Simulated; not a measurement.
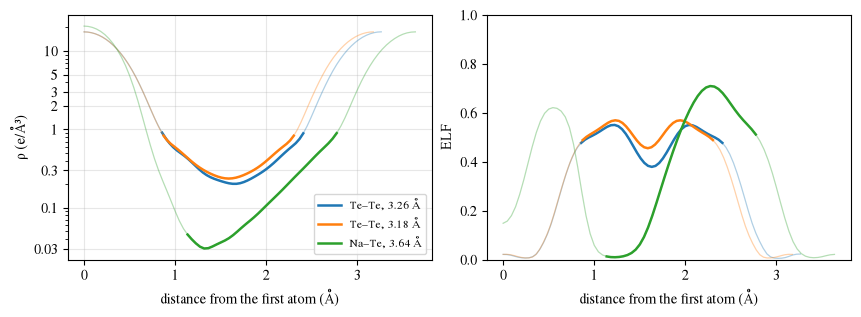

The picture shows: NaTe6. Valence pseudo-density and electron localisation function along straight lines between neighbouring atoms. Thin, pale parts lie inside the atomic spheres.

Space group P6/mmm; a structure generated by program, which may or may not match a known phase; computed without spin polarisation.

These are results of DFT PBE, scalar-relativistic, plane waves, PAW, not measurements.

The density is the valence pseudo-density of a PAW calculation; it isn't the true density close to the nuclei.

Question: Compare the contacts.

Answer: Te–Te (3.26 Å): the density is about 0.2 e/Å³ at the midpoint; the ELF is about 0.40 at the midpoint.
Te–Te (3.18 Å): ρ at the midpoint is about 0.24 e/Å³; the ELF peaks at about 0.55 in the valence shell of Te, 1.2 Å from its nucleus, and is about 0.45 at the midpoint.
Na–Te (3.64 Å): the density is about 0.07 e/Å³ at the midpoint, with its minimum of 0.03 e/Å³ about 1.3 Å from Na; the ELF peaks at about 0.70 in the valence shell of Te, 1.4 Å from its nucleus, and drops to about 0 between the two atoms.

Cost: the PBE cell relaxation behind this (7 atoms in its input) took 49 s (wall time) on one thread of AMD EPYC 9R45 (Zen 5), with a peak memory of 0.75 GiB. Launch command: `dft run input.yaml --threads 1 --pin off --max-ram 2560MiB --backend cpu --events-out ev --progress --plain --runs-dir out`. The host was shared, so the time is rough. The program was a development build.
